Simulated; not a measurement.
# WBrCl3: one candidate of a structure search, part 2 of 3

The task: take a trial cell of WBrCl3 to zero force and stress.

DFT PBE, scalar-relativistic, plane waves, PAW. Earlier steps stand in the parts before.

**3. Rough relaxation on the coarse mesh**

File input.yaml:

```yaml
crystal:
  lattice:
    - [0.0, 5.378633, 5.378633]
    - [5.378633, 0.0, 5.378633]
    - [5.378633, 5.378633, 0.0]
  atoms:
    - { symbol: W, position: [0.5, 0.5, 0.5] }
    - { symbol: W, position: [0.0, 0.0, 0.0] }
    - { symbol: Br, position: [0.75, 0.75, 0.75] }
    - { symbol: Br, position: [0.25, 0.25, 0.25] }
    - { symbol: Cl, position: [0.76022799, 0.23977201, 0.23977201] }
    - { symbol: Cl, position: [0.23977201, 0.23977201, 0.76022799] }
    - { symbol: Cl, position: [0.23977201, 0.76022799, 0.76022799] }
    - { symbol: Cl, position: [0.23977201, 0.76022799, 0.23977201] }
    - { symbol: Cl, position: [0.76022799, 0.23977201, 0.76022799] }
    - { symbol: Cl, position: [0.76022799, 0.76022799, 0.23977201] }
basis:
  ecutwfc: 420
kpoints:
  mp_grid: { grid: [4, 4, 4] }
hamiltonian:
  xc: pbe
scf:
  occupations: { method: gaussian, width: 0.1 }
  lower_state_search: "off"
output:
  forces: true
  stress: true
  eigenvalues: true
relax:
  adjacent_minimum: "off"
  f_tol: 0.04
  max_steps: 70
  cell: { stress_tol: 0.4 }
```

Run with:

```bash
> dft run input.yaml --threads 1 --pin off --max-ram 2560MiB --backend cpu --events-out ev --progress --plain --runs-dir out
```

The log of the run:

```text
Warning: RAYON_NUM_THREADS=1 ignored (pool sized by the plan → 1); use --threads N
Engine: dft, aarch64-unknown-linux-gnu
Pseudopotentials: kind: paw
Pseudopotential: W, paw, valence charge 14, recommended cutoff 420 eV (normal), W.paw
Pseudopotential: Br, paw, valence charge 7, recommended cutoff 420 eV (normal), Br.paw
Pseudopotential: Cl, paw, valence charge 7, recommended cutoff 420 eV (normal), Cl.paw
Functional definition: PBE
  parameter kappa = 0.804
  parameter beta = 0.06672455060314922
  exchange = pbe_x(kappa = kappa, mu = beta*pi^2/3)
  correlation = pbe_c(beta = beta)
Crystal: 10 atoms, lattice volume = 311.204 Å³
Basis set: ecut = 420 eV, 6081 PW (Γ), exchange–correlation on 108×108×108 points (8 copies of the dense FFT grid, shifted against one another)
Bands: 52, of which v1, the nominal top of the filled ones, is band 42 counted from 1 (41 counted from 0)
Symmetry: 48 space group operations
Space group: Fm-3m (ITA 225), of the structure as read, at distance tolerance 6.8e-5 Å
k-points: 8 of 64
Non-local potential: W, projectors of the file, l = 0: 3, l = 1: 2, l = 2: 2, l = 3: 1
Non-local potential: Br, projectors of the file, l = 0: 2, l = 1: 2, l = 2: 2
Non-local potential: Cl, projectors of the file, l = 0: 2, l = 1: 2, l = 2: 2
PAW form: soft (Blöchl's): semilocal exchange-correlation on the pseudo side does not see the compensation charge
PAW one-centre angular grid: W, 590 points (default); XC on 64 Gauss nodes
PAW one-centre angular grid: Br, 110 points (default); XC on 64 Gauss nodes
PAW one-centre angular grid: Cl, 110 points (default); XC on 64 Gauss nodes
Initial density: superposition of atomic densities (neutral atoms: chi_scale 0, normalization atom), corrected by the library's trained network
Initial wavefunctions: pseudopotential atomic-orbital guess
Functional: x = pbe(κ = 0.804, μ = 0.2195149727645171), c = pbe(β = 0.06672455060314922)
SCF iter   1: F=—  HF=-32809.318349 eV  |F-HF|=—  |Δ(HF+E_count)|=         —  Δρ=9.81e-3  dr2=1.23e0  ethr=1.77e-3  ⟨swp⟩=8.2  Hψ=1681  notcnv=0
preconditioner: auto → LDOS  [metal: Δε(μ)=0.070 eV  Ē_g=6.697 eV  σ=0.100 eV  W_gap=0.37  n_scr=58 (ndim 8)  ℏωp=17.4 eV  f_vac=0.046  D(μ)=15.60/eV (n_scr^D=136)  β→1.0]
SCF iter   2: F=—  HF=-32809.319205 eV  |F-HF|=—  |Δ(HF+E_count)|=   8.57e-4  Δρ=1.81e-2  dr2=3.52e0  ethr=1.47e-3  ⟨swp⟩=1.0  Hψ=480  notcnv=0  recentre
SCF iter   3: F=—  HF=-32809.261885 eV  |F-HF|=—  |Δ(HF+E_count)|=   5.73e-2  Δρ=4.50e-3  dr2=2.60e-1  ethr=1.47e-3  ⟨swp⟩=1.1  Hψ=410  notcnv=0
SCF iter   4: F=—  HF=-32809.242531 eV  |F-HF|=—  |Δ(HF+E_count)|=   1.94e-2  Δρ=2.22e-3  dr2=5.20e-2  ethr=3.09e-4  ⟨swp⟩=2.0  Hψ=435  notcnv=0
SCF iter   5: F=—  HF=-32809.241057 eV  |F-HF|=—  |Δ(HF+E_count)|=   1.47e-3  Δρ=1.43e-3  dr2=2.31e-2  ethr=6.18e-5  ⟨swp⟩=2.0  Hψ=535  notcnv=0
SCF iter   6: F=—  HF=-32809.240580 eV  |F-HF|=—  |Δ(HF+E_count)|=   4.77e-4  Δρ=5.08e-4  dr2=3.14e-3  ethr=2.75e-5  ⟨swp⟩=1.4  Hψ=413  notcnv=0
SCF iter   7: F=—  HF=-32809.240501 eV  |F-HF|=—  |Δ(HF+E_count)|=   7.92e-5  Δρ=2.61e-5  dr2=6.03e-6  ethr=3.73e-6  ⟨swp⟩=1.2  Hψ=411  notcnv=0
SCF iter   8: F=—  HF=-32809.240393 eV  |F-HF|=—  |Δ(HF+E_count)|=   1.08e-4  Δρ=2.94e-5  dr2=9.69e-6  ethr=7.18e-9  ⟨swp⟩=3.0  Hψ=734  notcnv=0
SCF iter   9: F=—  HF=-32809.240393 eV  |F-HF|=—  |Δ(HF+E_count)|=   2.33e-7  Δρ=4.37e-6  dr2=1.23e-7  ethr=7.18e-9  ⟨swp⟩=1.0  Hψ=409  notcnv=0
SCF iter  10: F=-32809.240393 eV  HF=-32809.240393 eV  |F-HF|=4.72e-9  |Δ(HF+E_count)|=   3.07e-9  Δρ=1.45e-6  dr2=8.10e-9  ethr=1.19e-10  ⟨swp⟩=8.5  Hψ=1600  notcnv=0
SCF 1 converged in 10 iterations: F = -32809.240393 eV  dr2 = 8.10e-9
relax step   1: F+E_penalty+E_count = -32809.24039262 eV  Δ(F+E_penalty+E_count) = +0.000e0 eV  max|allowed force component| = 1.617e-1 eV/Å  Δτ_max = 0.0000 Å  P = -10.145 GPa  Ω = 311.204 Å³  (10 SCF iters, dr2 threshold 1.00e-7 eV, accepted)
Crystal: 10 atoms, lattice volume = 267.551 Å³
Basis set: ecut = 420 eV, 5209 PW (Γ), exchange–correlation on 108×108×108 points (8 copies of the dense FFT grid, shifted against one another)
Initial density: handed on by an earlier stage of this run
Initial wavefunctions: those handed on with the density
iter 1 solved again at ethr=5.41e-4 eV; its pass at ethr=3.10e-3 eV (dr2=4.54e-1 eV) is discarded
SCF iter   1: F=—  HF=-32811.940908 eV  |F-HF|=—  |Δ(HF+E_count)|=         —  Δρ=7.90e-3  dr2=4.52e-1  ethr=5.41e-4  ⟨swp⟩=1.0  Hψ=2149  notcnv=0
preconditioner: auto → LDOS  [metal: Δε(μ)=0.016 eV  Ē_g=7.476 eV  σ=0.100 eV  W_gap=0.09  n_scr=58 (ndim 8)  ℏωp=18.7 eV  f_vac=0.022  D(μ)=8.32/eV (n_scr^D=58)  β→1.0]
SCF iter   2: F=—  HF=-32811.885930 eV  |F-HF|=—  |Δ(HF+E_count)|=   5.50e-2  Δρ=1.01e-2  dr2=9.19e-1  ethr=5.38e-4  ⟨swp⟩=2.0  Hψ=570  notcnv=0
SCF iter   3: F=—  HF=-32811.870862 eV  |F-HF|=—  |Δ(HF+E_count)|=   1.51e-2  Δρ=2.79e-3  dr2=6.88e-2  ethr=5.38e-4  ⟨swp⟩=1.0  Hψ=480  notcnv=0
SCF iter   4: F=—  HF=-32811.864584 eV  |F-HF|=—  |Δ(HF+E_count)|=   6.28e-3  Δρ=1.90e-3  dr2=2.29e-2  ethr=8.19e-5  ⟨swp⟩=1.9  Hψ=471  notcnv=0
SCF iter   5: F=—  HF=-32811.863150 eV  |F-HF|=—  |Δ(HF+E_count)|=   1.43e-3  Δρ=1.00e-3  dr2=7.86e-3  ethr=2.73e-5  ⟨swp⟩=1.6  Hψ=418  notcnv=0
SCF iter   6: F=—  HF=-32811.862769 eV  |F-HF|=—  |Δ(HF+E_count)|=   3.81e-4  Δρ=5.06e-4  dr2=2.38e-3  ethr=9.35e-6  ⟨swp⟩=1.0  Hψ=405  notcnv=0
SCF iter   7: F=—  HF=-32811.862694 eV  |F-HF|=—  |Δ(HF+E_count)|=   7.46e-5  Δρ=1.50e-4  dr2=2.20e-4  ethr=2.84e-6  ⟨swp⟩=1.2  Hψ=412  notcnv=0
SCF iter   8: F=—  HF=-32811.862567 eV  |F-HF|=—  |Δ(HF+E_count)|=   1.27e-4  Δρ=1.50e-5  dr2=9.66e-7  ethr=2.61e-7  ⟨swp⟩=1.9  Hψ=491  notcnv=0
SCF iter   9: F=-32811.862567 eV  HF=-32811.862567 eV  |F-HF|=5.21e-7  |Δ(HF+E_count)|=   2.15e-7  Δρ=8.25e-6  dr2=5.79e-7  ethr=1.15e-9  ⟨swp⟩=10.4  Hψ=1769  notcnv=0
SCF 2 converged in 9 iterations: F = -32811.862567 eV  dr2 = 5.79e-7
relax step   2: F+E_penalty+E_count = -32811.86256660 eV  Δ(F+E_penalty+E_count) = -2.622e0 eV  max|allowed force component| = 3.698e-1 eV/Å  Δτ_max = 0.0162 Å  P = -8.519 GPa  Ω = 267.551 Å³  energy of the carried Pulay correction = +2.225e-3 eV  (9 SCF iters, dr2 threshold 1.00e-6 eV, accepted)
Crystal: 10 atoms, lattice volume = 228.483 Å³
Basis set: ecut = 420 eV, 4477 PW (Γ), exchange–correlation on 108×108×108 points (8 copies of the dense FFT grid, shifted against one another)
iter 1 solved again at ethr=6.93e-4 eV; its pass at ethr=3.10e-3 eV (dr2=5.82e-1 eV) is discarded
SCF iter   1: F=—  HF=-32813.710233 eV  |F-HF|=—  |Δ(HF+E_count)|=         —  Δρ=1.25e-2  dr2=5.89e-1  ethr=6.93e-4  ⟨swp⟩=1.2  Hψ=2153  notcnv=0
preconditioner: auto → Kerker (q_TF=auto, 2.309 Å⁻¹)  [metal: Δε(μ)=0.065 eV  Ē_g=8.440 eV  σ=0.100 eV  W_gap=0.35  n_scr=58 (ndim 8)  ℏωp=20.3 eV  f_vac=0.006  D(μ)=6.91/eV (n_scr^D=58)]
SCF iter   2: F=—  HF=-32813.644904 eV  |F-HF|=—  |Δ(HF+E_count)|=   6.53e-2  Δρ=6.34e-3  dr2=1.61e-1  ethr=6.93e-4  ⟨swp⟩=1.1  Hψ=417  notcnv=0
SCF iter   3: F=—  HF=-32813.617539 eV  |F-HF|=—  |Δ(HF+E_count)|=   2.74e-2  Δρ=1.04e-3  dr2=4.28e-3  ethr=1.92e-4  ⟨swp⟩=2.4  Hψ=602  notcnv=0
SCF iter   4: F=—  HF=-32813.617903 eV  |F-HF|=—  |Δ(HF+E_count)|=   3.63e-4  Δρ=2.55e-4  dr2=2.04e-4  ethr=5.10e-6  ⟨swp⟩=2.1  Hψ=675  notcnv=0
SCF iter   5: F=—  HF=-32813.617994 eV  |F-HF|=—  |Δ(HF+E_count)|=   9.14e-5  Δρ=6.79e-5  dr2=1.25e-5  ethr=2.43e-7  ⟨swp⟩=2.0  Hψ=669  notcnv=0
SCF iter   6: F=—  HF=-32813.618012 eV  |F-HF|=—  |Δ(HF+E_count)|=   1.77e-5  Δρ=2.17e-5  dr2=1.68e-6  ethr=1.19e-9  ⟨swp⟩=10.1  Hψ=2001  notcnv=0
SCF iter   7: F=-32813.618015 eV  HF=-32813.618015 eV  |F-HF|=1.40e-7  |Δ(HF+E_count)|=   3.21e-6  Δρ=5.87e-6  dr2=1.22e-7  ethr=1.19e-9  ⟨swp⟩=5.2  Hψ=1455  notcnv=0
SCF 3 converged in 7 iterations: F = -32813.618015 eV  dr2 = 1.22e-7
relax step   3: F+E_penalty+E_count = -32813.61801512 eV  Δ(F+E_penalty+E_count) = -1.755e0 eV  max|allowed force component| = 3.679e-2 eV/Å  Δτ_max = 0.0909 Å  P = -3.314 GPa  Ω = 228.483 Å³  energy of the carried Pulay correction = +4.522e-3 eV  (7 SCF iters, dr2 threshold 1.00e-6 eV, accepted)
[... 12 lines left out ...]
relax step   4: F+E_penalty+E_count = -32813.65093057 eV  Δ(F+E_penalty+E_count) = -3.292e-2 eV  max|allowed force component| = 4.540e-1 eV/Å  Δτ_max = 0.0270 Å  P = +2.896 GPa  Ω = 209.930 Å³  energy of the carried Pulay correction = +5.734e-3 eV  (7 SCF iters, dr2 threshold 1.00e-6 eV, accepted)
[... 11 lines left out ...]
relax step   5: F+E_penalty+E_count = -32813.74113564 eV  Δ(F+E_penalty+E_count) = -9.021e-2 eV  max|allowed force component| = 2.729e-3 eV/Å  Δτ_max = 0.0239 Å  P = -0.020 GPa  Ω = 217.324 Å³  energy of the carried Pulay correction = +5.241e-3 eV  (6 SCF iters, dr2 threshold 1.00e-6 eV, accepted)
Basis set: ecut = 420 eV, 4279 PW (Γ), exchange–correlation on 96×96×96 points (8 copies of the dense FFT grid, shifted against one another)
Initial wavefunctions: pseudopotential atomic-orbital guess (no wavefunctions were taken with the density)
iter 1 solved again at ethr=1.63e-7 eV; its pass at ethr=3.10e-3 eV (dr2=1.37e-4 eV) is discarded
SCF iter   1: F=—  HF=-32813.737091 eV  |F-HF|=—  |Δ(HF+E_count)|=         —  Δρ=2.37e-4  dr2=1.52e-5  ethr=1.63e-7  ⟨swp⟩=5.1  Hψ=3041  notcnv=0
preconditioner: auto → Kerker (q_TF=auto, 2.329 Å⁻¹)  [metal: Δε(μ)=0.040 eV  Ē_g=8.880 eV  σ=0.100 eV  W_gap=0.22  n_scr=58 (ndim 8)  ℏωp=20.8 eV  f_vac=0.007  D(μ)=5.44/eV (n_scr^D=26)]
SCF iter   2: F=—  HF=-32813.737098 eV  |F-HF|=—  |Δ(HF+E_count)|=   7.02e-6  Δρ=1.25e-4  dr2=4.22e-6  ethr=1.81e-8  ⟨swp⟩=2.5  Hψ=748  notcnv=0
SCF iter   3: F=—  HF=-32813.736912 eV  |F-HF|=—  |Δ(HF+E_count)|=   1.86e-4  Δρ=7.64e-6  dr2=1.91e-7  ethr=5.02e-9  ⟨swp⟩=2.0  Hψ=758  notcnv=0
iter 4 did not close the SCF: its close was put off for the readings that it lacked (scf_convergence_deferred on its scf_iter line)
SCF iter   4: F=-32813.736912 eV  HF=-32813.736912 eV  |F-HF|=5.28e-9  |Δ(HF+E_count)|=   3.12e-8  Δρ=1.24e-6  dr2=3.28e-9  ethr=2.27e-10  ⟨swp⟩=2.0  Hψ=490  notcnv=0
iter 5 did not close the SCF: its close was put off for the readings that it lacked (scf_convergence_deferred on its scf_iter line)
SCF iter   5: F=-32813.736912 eV  HF=-32813.736912 eV  |F-HF|=1.33e-9  |Δ(HF+E_count)|=   3.70e-9  Δρ=4.89e-7  dr2=7.36e-10  ethr=3.90e-12  ⟨swp⟩=2.0  Hψ=616  notcnv=0
SCF iter   6: F=-32813.736912 eV  HF=-32813.736912 eV  |F-HF|=4.37e-11  |Δ(HF+E_count)|=   1.51e-9  Δρ=1.34e-7  dr2=4.07e-11  ethr=1.00e-12  ⟨swp⟩=4.5  Hψ=1580  notcnv=0
SCF 6 converged in 6 iterations: F = -32813.736912 eV  dr2 = 4.07e-11
relax step   6: F+E_penalty+E_count = -32813.73691179 eV  Δ(F+E_penalty+E_count) = +4.224e-3 eV  max|allowed force component| = 2.735e-3 eV/Å  Δτ_max = 0.0000 Å  P = -0.024 GPa  Ω = 217.324 Å³  stress off target by 2.43e-2 GPa  SCF on the basis re-selected at this cell (its energy is not comparable with the rows above)  (6 SCF iters)
basis re-selected at this cell: Δ(F+E_penalty+E_count) = +4.224e-3 eV, ΔP = -0.004 GPa vs the last step (what re-selecting the basis moved, of the pressure what is left beyond the Pulay correction that the steps carried, after the strain that the cell walked since its last selection, with what the two solves' SCF thresholds leave and, on support functions, any second-order correction that the steps lacked; it is no measure of the basis error at this ecutwfc). The dense FFT grid was sized anew with the basis: this SCF ran on 48×48×48 points, the steps before it on 54×54×54, so part of this shift can come from that change (see relax.cell in the input reference). This SCF's stress stands 2.43e-2 GPa from its target on what of the cell is left free (relax.cell.stress_tol is 4.00e-1 GPa) and its largest allowed force component is 2.74e-3 eV/Å (relax.f_tol is 4.00e-2 eV/Å): within both
SCF converged after 6 iterations
Free energy (F): -32813.736912 eV
Harris-Foulkes:  -32813.736912 eV  (|F-HF|=4.37e-11)
Internal energy: -32813.709697 eV  (E = F + TS)
E sigma→0 (E₀):  -32813.723305 eV
Entropy (-TS):   -0.027214 eV (-2.721 meV/atom)
Fermi energy:    7.152556 eV
--- Per-component energies (eV) ---
  E_band       = -623.463230
  E_kinetic    = 2129.805863
  E_local      = -4498.441544  (includes V_loc(G=0)·N_el)
  E_nonlocal   = 315.370318
  E_hartree    = 1546.239174
  E_xc         = -1697.196489
  E_vxc        = -1406.347519  (∫ρ·V_xc dr)
  E_paw        = -25575.156636  (= ΣΔE_a)
  E_vpaw       = -256.329175  (= ΣTr[D̂ρ^β])
  E_aug_tail   = 0.000420  (compensation charges beyond the density's cutoff)
  E_ewald      = -5034.330805
  E_smearing   = -0.027214  (= −TS)
  E_closure    = 0.000000  (closes the sum)
  Σ components = -32813.736912   (vs F -32813.736912, Δ=0.00e0)
--- Forces (eV/Å), atoms counted from 1 ---
  atom   1  W      0.00000000    -0.00000000     0.00000000
  atom   2  W      0.00000000    -0.00000000     0.00000000
  atom   3  Br     0.00000000     0.00000000     0.00000000
  atom   4  Br    -0.00000000    -0.00000000    -0.00000000
  atom   5  Cl    -0.00273533    -0.00000000    -0.00000000
  atom   6  Cl    -0.00000000    -0.00000000    -0.00273533
  atom   7  Cl     0.00273533     0.00000000     0.00000000
  atom   8  Cl    -0.00000000    -0.00273533    -0.00000000
  atom   9  Cl     0.00000000     0.00273533     0.00000000
  atom  10  Cl     0.00000000     0.00000000     0.00273533
  max |Σ_I F_I| component: 3.21e-19 eV/Å
--- Stress (GPa, compression-positive) ---
       -0.024260       0.000000      -0.000000
        0.000000      -0.024260       0.000000
       -0.000000       0.000000      -0.024260
  P = ⅓ Tr σ = -0.0243 GPa (-0.243 kbar)
--- Band table (eV; the first three rows and the last of 8) ---
  k-point 0: bands = ["-68.2824", "-68.2820", "-32.5285", "-32.5285", "-32.5285", "-32.5221", "-32.5221", "-32.5221", "-10.2469", "-9.3203", "-9.3203", "-9.1529", "-9.1529", "-9.1529", "-5.6539", "-5.5840", "-1.5590", "-0.1416", "-0.1416", "0.8361", "0.8361", "0.8361", "1.0759", "1.0759", "1.0759", "3.4450", "3.4450", "3.4450", "3.5147", "3.5147", "3.5147", "4.4174", "4.4174", "4.4174", "5.4601", "5.4601", "5.4601", "6.6808", "6.6808", "6.6808", "7.0702", "7.0702", "7.0702", "7.1753", "7.1753", "8.6202", "8.6202", "8.6202", "9.6699", "12.7502", "12.7502", "12.7502"]
  k-point 1: bands = ["-68.2824", "-68.2820", "-32.5276", "-32.5276", "-32.5276", "-32.5231", "-32.5231", "-32.5231", "-10.1083", "-9.3397", "-9.2983", "-9.2983", "-9.1801", "-9.1801", "-5.6748", "-5.6202", "-1.1391", "0.0578", "0.0578", "0.7856", "0.9500", "0.9500", "1.0741", "1.0741", "1.1968", "2.7900", "2.7900", "2.8581", "3.4141", "3.4141", "3.6311", "4.1583", "4.1583", "4.2664", "6.0198", "6.0745", "6.0745", "6.3071", "6.5410", "6.6219", "6.6219", "6.9770", "6.9770", "7.9619", "7.9619", "8.1733", "8.2502", "8.2502", "10.5825", "11.4621", "11.4621", "13.2442"]
  k-point 2: bands = ["-68.2824", "-68.2821", "-32.5256", "-32.5256", "-32.5256", "-32.5251", "-32.5251", "-32.5251", "-9.7478", "-9.7472", "-9.2419", "-9.2419", "-9.2417", "-9.2417", "-5.6748", "-5.6748", "-0.1385", "-0.1380", "0.5312", "0.5312", "0.5320", "0.5320", "1.7706", "1.7706", "1.7717", "1.7717", "2.0059", "2.0070", "3.6496", "3.6496", "3.6499", "3.6499", "3.9316", "3.9320", "5.9915", "5.9915", "6.5792", "6.5792", "6.5796", "6.5796", "7.1355", "7.1357", "7.3898", "7.3898", "7.3903", "7.3903", "9.6212", "9.6212", "9.6226", "9.6226", "12.4812", "12.4834"]
  k-point 7: bands = ["-68.2824", "-68.2821", "-32.5287", "-32.5287", "-32.5256", "-32.5251", "-32.5219", "-32.5219", "-9.7657", "-9.7652", "-9.2622", "-9.2620", "-9.1930", "-9.1930", "-5.6900", "-5.6900", "-0.7031", "-0.7029", "0.4184", "0.4192", "1.5371", "1.5371", "1.5789", "1.5789", "2.2156", "2.2171", "2.8411", "2.8411", "2.8755", "2.8755", "3.0038", "3.0039", "3.9549", "3.9549", "6.3941", "6.3942", "6.4274", "6.4275", "6.5595", "6.5595", "6.7340", "6.7340", "7.4857", "7.4860", "7.6224", "7.6224", "7.7808", "7.7808", "10.3284", "10.3296", "14.7987", "14.7988"]
--- Relaxed structure (5 steps of the walk, 5 accepted, 1 SCFs on fresh bases) ---
  F+E_penalty+E_count = -32813.73691179 eV   max|allowed force component| = 2.735e-3 eV/Å   (the final SCF, on the basis selected at the relaxed cell)
  cell:  # Å, volume = 217.3235 Å³
    - [2.7005471774096563e-33, 4.771910000652961, 4.771910000652961]
    - [4.771910000652961, 2.2929174150530814e-34, 4.771910000652961]
    - [4.771910000652961, 4.771910000652961, 5.350140634540369e-34]
  atoms:
    - { symbol: W, position: [0.5, 0.5, 0.5] }
    - { symbol: W, position: [2.2576487988374883e-19, 2.257648798837467e-19, -2.2576487988374897e-19] }
    - { symbol: Br, position: [0.75, 0.75, 0.75] }
    - { symbol: Br, position: [0.25, 0.25, 0.25] }
    - { symbol: Cl, position: [0.7499841366581126, 0.2500158633418874, 0.2500158633418874] }
    - { symbol: Cl, position: [0.2500158633418874, 0.2500158633418874, 0.7499841366581126] }
    - { symbol: Cl, position: [0.2500158633418873, 0.7499841366581127, 0.7499841366581128] }
    - { symbol: Cl, position: [0.2500158633418874, 0.7499841366581126, 0.2500158633418874] }
    - { symbol: Cl, position: [0.7499841366581127, 0.2500158633418873, 0.7499841366581128] }
    - { symbol: Cl, position: [0.7499841366581127, 0.7499841366581127, 0.2500158633418873] }
```

It took 56 s on 1 thread of Arm Neoverse V2, shared host; peak memory 0.57 GiB.

Relaxation path:

| step | E - E(step 1) (eV/cell) | largest force component (eV/Å) | pressure (GPa) | volume (Å³) |
| --- | --- | --- | --- | --- |
| 1 | 0.0000 | 0.1617 | -10.14 | 311.20 |
| 2 | -2.6222 | 0.3698 | -8.52 | 267.55 |
| 3 | -4.3776 | 0.0368 | -3.31 | 228.48 |
| 4 | -4.4105 | 0.4540 | 2.90 | 209.93 |
| 5 | -4.5007 | 0.0027 | -0.02 | 217.32 |
| 6 | -4.4965 | 0.0027 | -0.02 | 217.32 |

Step 1 is the start. Step 6 repeats the geometry before it on a plane-wave basis chosen anew for that cell, so its energy need not be comparable with the rows above.

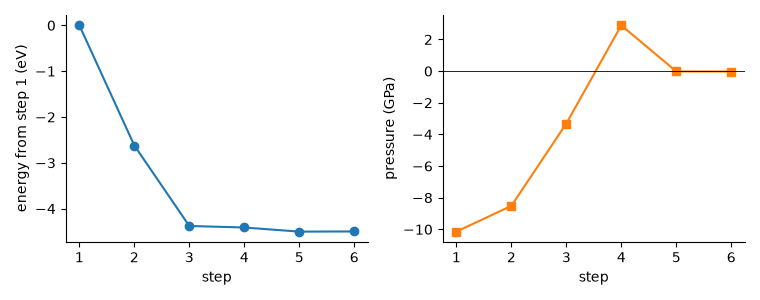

Energy and pressure along the relaxation.

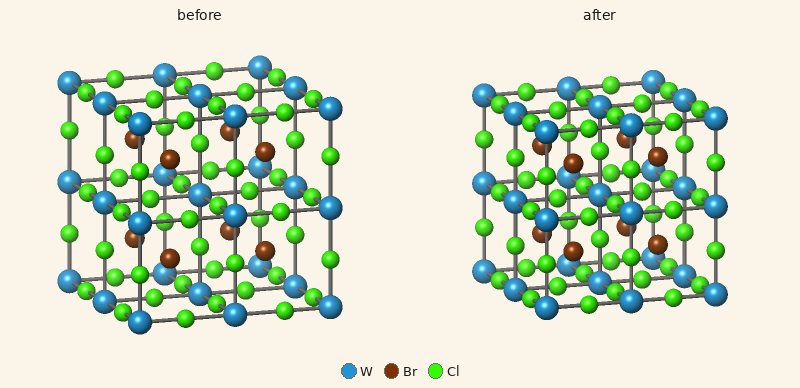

Before and after, at one scale.

Lengths and angles in the start's conventional setting:

|  | before | after | change |
| --- | --- | --- | --- |
| a (Å) | 10.757 | 9.544 | -11.3 % |
| b (Å) | 10.757 | 9.544 | -11.3 % |
| c (Å) | 10.757 | 9.544 | -11.3 % |
| volume (Å³/atom) | 31.12 | 21.73 | -30.2 % |
| shortest distance (Å) | 2.579 | 2.386 | -7.5 % |
| space group (0.01 Å) | Fm-3m | Pm-3m | changed |

(Part 2 of 3 ends here.)
